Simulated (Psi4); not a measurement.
**CuF (fluorocopper) at BLYP/def2-TZVPP**

Aim: the energy change on altering one bond length of CuF (fluorocopper) at BLYP/def2-TZVPP, from 2 runs. 

Program for the calculation: Psi4 1.11.

5 further runs of the same task are left out: 5 that didn't finish.

**Measured values to compare with.**

NIST CCCBDB quotes, for the gas: dipole moment 5.77 D.

How close the calculation comes is told below.

### Step 1. The system as given

The species is CuF (2 atoms), meant as a singlet with charge 0. SMILES: `[F][Cu]`. The coordinates come from a PBE0-D4/def2-TZVP relaxation.

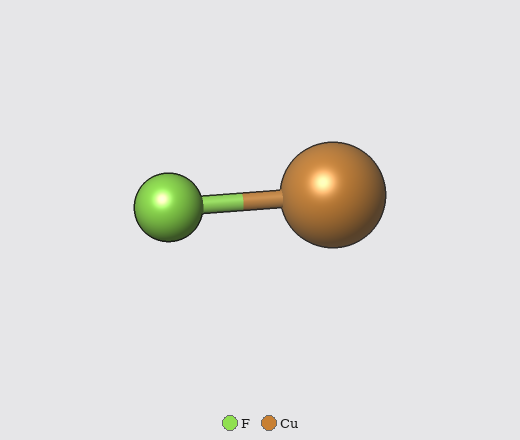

The structure, seen from a chosen angle (fluorine green, copper orange).

### Step 2. A single-point energy at BLYP/def2-TZVPP

Input file cuf.xyz:

```xyz
2
CuF
F      0.751010    -0.268940     0.377080
Cu    -0.751010     0.268940    -0.377080
```

Input file calc.py:

```python
import psi4

psi4.set_memory('2200 MB')
psi4.set_num_threads(1)
psi4.core.set_output_file('output.dat', False)

with open('cuf.xyz') as f:
    atoms = ''.join(f.readlines()[2:])
geom = psi4.geometry('0 1\n' + atoms + 'symmetry c1\nno_reorient\nno_com')

psi4.set_options({
    'basis': 'def2-TZVPP',
    'reference': 'rks',
    'puream': True,
    'e_convergence': 1e-09,
    'd_convergence': 1e-08,
    'scf_type': 'pk',
    'dft_radial_points': 99,
    'dft_spherical_points': 590,
})

energy_value, wavefunction = psi4.energy("blyp", return_wfn=True)
psi4.oeprop(wavefunction, "LOWDIN_CHARGES", "MULLIKEN_CHARGES", "DIPOLE")
print(f'total energy {energy_value:.8f} hartree = {energy_value * 27.211386:.5f} eV')
```

Launch:

```bash
$ python calc.py
```

output.dat:

```text
[...]
  Running in c1 symmetry.
[...]
  Nuclear repulsion =   78.265944935116735
[...]
  Multiplicity = 1
[...]
  Nalpha       = 19
  Nbeta        = 19
[...]
    Number of basis functions: 95
[...]
   @RKS iter   1: -1737.34315754659633    8.14492e-01   4.61861e-02 DIIS/ADIIS
[...]
   @RKS iter  14: -1740.50699019430499   -1.31877e-11   9.04629e-09 DIIS
[...]
    Orbital Energies [Eh]
    ---------------------
    Doubly Occupied:
       1A   -321.644844     2A    -38.317559     3A    -33.619596
       4A    -33.618066     5A    -33.618066     6A    -24.201239
       7A     -4.128125     8A     -2.671773     9A     -2.663778
      10A     -2.663778    11A     -0.964543    12A     -0.342323
      13A     -0.296577    14A     -0.296577    15A     -0.238118
      16A     -0.238118    17A     -0.221029    18A     -0.221029
      19A     -0.220485
[...]
  @RKS Final Energy: -1740.50699019430499
   => Energetics <=
    Nuclear Repulsion Energy =             78.2659449351167353
    One-Electron Energy =               -2582.2746344865445280
    Two-Electron Energy =                 841.2190118924646640
    DFT Exchange-Correlation Energy =     -77.7173125353416765
    Empirical Dispersion Energy =           0.0000000000000000
    VV10 Nonlocal Energy =                  0.0000000000000000
    Total Energy =                      -1740.5069901943049899
[...]
 Multipole Moments:
 ------------------------------------------------------------------------------------
     Multipole            Electronic (a.u.)      Nuclear  (a.u.)        Total (a.u.)
 ------------------------------------------------------------------------------------
 L = 1.  Multiply by 2.5417464519 to convert [e a0] to [Debye]
 Dipole X            :         26.8688187          -28.3840643           -1.5152457
 Dipole Y            :         -9.6218427           10.1644589            0.5426162
 Dipole Z            :         13.4907580          -14.2515585           -0.7608006
 Magnitude           :                                                    1.7802301
[...]
  Mulliken Charges: (a.u.)
   Center  Symbol    Alpha    Beta     Spin     Total
       1     F     4.73705  4.73705  0.00000 -0.47411
       2    CU    14.26295 14.26295  0.00000  0.47411
   Total alpha = 19.00000, Total beta = 19.00000, Total charge =  0.00000
  Lowdin Charges: (a.u.)
   Center  Symbol    Alpha    Beta     Spin     Total
       1     F     4.63354  4.63354  0.00000 -0.26708
       2    CU    14.36646 14.36646  0.00000  0.26708
  Total alpha = 19.00000, Total beta = 19.00000, Total charge =  0.00000
```

Standard output:

```text
total energy -1740.50699019 hartree = -47361.60755 eV
```

Wall time 16 s (1 thread of Intel Xeon at 2.50GHz (Skylake/Cascade Lake), shared host); peak memory 0.65 GiB.

### Step 3. The distorted shape: energy and gradient at BLYP/def2-TZVPP

Input file calc.in:

```
memory 2.2 GB

molecule system {
  F      1.501988    -0.537869     0.754144
  Cu    -0.751010     0.268940    -0.377080
  symmetry c1
  no_reorient
  no_com
}

set {
  basis                def2-TZVPP
  puream               true
  e_convergence        1e-09
  d_convergence        1e-08
  scf_type             pk
  dft_radial_points    99
  dft_spherical_points 590
}

result, w = gradient('blyp', return_wfn=True)
oeprop(w, 'MULLIKEN_CHARGES', 'DIPOLE', 'WIBERG_LOWDIN_INDICES', title='BLYP')
```

Launch:

```bash
$ psi4 -n 1 calc.in calc.out
```

calc.out:

```text
[...]
  Running in c1 symmetry.
[...]
  Nuclear repulsion =   52.178034387859107
[...]
  Multiplicity = 1
[...]
  Nalpha       = 19
  Nbeta        = 19
[...]
    Number of basis functions: 95
[...]
   @RKS iter   1: -1736.61068164327662    1.21509e+00   4.77722e-02 ADIIS/DIIS
[...]
   @RKS iter  16: -1740.43654589902053   -9.09495e-13   1.28393e-09 DIIS
[...]
    Orbital Energies [Eh]
    ---------------------
    Doubly Occupied:
       1A   -321.659444     2A    -38.324315     3A    -33.626655
       4A    -33.626655     5A    -33.625423     6A    -24.156163
       7A     -4.136185     8A     -2.675685     9A     -2.675685
      10A     -2.674563    11A     -0.895996    12A     -0.261558
      13A     -0.254848    14A     -0.254848    15A     -0.254349
      16A     -0.254349    17A     -0.240634    18A     -0.215845
      19A     -0.215845
[...]
  @RKS Final Energy: -1740.43654589902053
   => Energetics <=
    Nuclear Repulsion Energy =             52.1780343878591069
    One-Electron Energy =               -2530.2947704460239038
    Two-Electron Energy =                 815.3565837500445923
    DFT Exchange-Correlation Energy =     -77.6763935909002470
    Empirical Dispersion Energy =           0.0000000000000000
    VV10 Nonlocal Energy =                  0.0000000000000000
    Total Energy =                      -1740.4365458990205298
[...]
  -Total Gradient:
     Atom            X                  Y                   Z
    ------   -----------------  -----------------  -----------------
       1        0.034622431904    -0.012398452934     0.017383826309
       2       -0.034630359536     0.012401291877    -0.017387806779
[...]
 Multipole Moments:
 ------------------------------------------------------------------------------------
     Multipole            Electronic (a.u.)      Nuclear  (a.u.)        Total (a.u.)
 ------------------------------------------------------------------------------------
 L = 1.  Multiply by 2.5417464519 to convert [e a0] to [Debye]
 Dipole X            :         13.3465080          -15.6117796           -2.2652717
 Dipole Y            :         -4.7794352            5.5906395            0.8112043
 Dipole Z            :          6.7012428           -7.8386293           -1.1373866
 Magnitude           :                                                    2.6614200
[...]
  Mulliken Charges: (a.u.)
   Center  Symbol    Alpha    Beta     Spin     Total
       1     F     4.74436  4.74436  0.00000 -0.48872
       2    CU    14.25564 14.25564  0.00000  0.48872
   Total alpha = 19.00000, Total beta = 19.00000, Total charge = -0.00000
  Wiberg Bond Indices using Orthogonal Lowdin Orbitals:
[...]
```

Wall time 31 s (1 thread of Intel Xeon at 2.50GHz (Skylake/Cascade Lake), shared host); peak memory 0.62 GiB.

### Step 4. Outcome

At BLYP/def2-TZVPP:

| quantity | value |
| --- | --- |
| first shape: total energy | -1740.50699 Eh |
| first shape: dipole moment | 4.52 D |
| first shape: HOMO energy | -6.00 eV |
| first shape: LUMO energy | -4.17 eV |
| first shape: HOMO–LUMO gap | 1.83 eV |
| distorted shape: total energy | -1740.43655 Eh |
| distorted shape: dipole moment | 6.76 D |
| distorted shape: HOMO energy | -5.87 eV |
| distorted shape: LUMO energy | -5.24 eV |
| distorted shape: HOMO–LUMO gap | 0.64 eV |
| distorted shape: largest force on an atom | 2.092 eV/Å |
| energy change with the F1–Cu2 bond stretched from 1.765 to 2.647 Å | 1.917 eV |

**Reading.** With the F1–Cu2 bond stretched from 1.765 to 2.647 Å the energy rises by 1.92 eV (185 kJ/mol). The first shape isn't relaxed at this level, so the change isn't measured from a minimum. A restricted reference can't describe the breaking bond well at this length. The measured dipole moment is 5.77 D (NIST CCCBDB); the computed value is 1.25 D (22 %) too low.
